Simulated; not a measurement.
# The band structure of PdH₂O₂

A single layer of PdH₂O₂ with an oblique cell, 3.7 Å from its lowest to its highest nuclei; a = 3.527 Å in the plane. These bands were calculated with the PBE functional (a plane-wave cutoff of 420 eV and 9 × 9 × 1 k-points). Zero is the Fermi level.

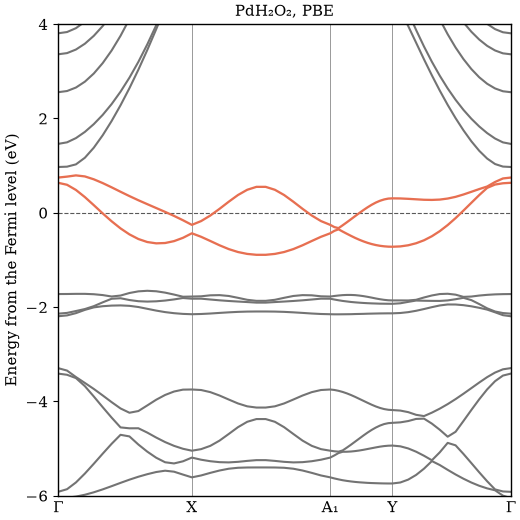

Two bands cross the Fermi level on these lines, so there is no gap. The lowest of them runs from −0.89 eV between X and A₁ (about 47 % of the way from X) to 0.64 eV at Γ. Another, higher up, runs from −0.33 eV between A₁ and Y (about 13 % of the way from A₁) to 0.79 eV between Γ and X (about 13 % of the way from Γ). The run leaves out spin–orbit coupling, which splits some of these bands by up to a few tenths of an eV.

The run (SCF and bands, PBE, H2PdO2, 5 atoms, k-mesh 9×9×1, cutoff 420 eV) took 1.4 s on 4 threads of AMD EPYC 9B45 (Zen 5), shared host.
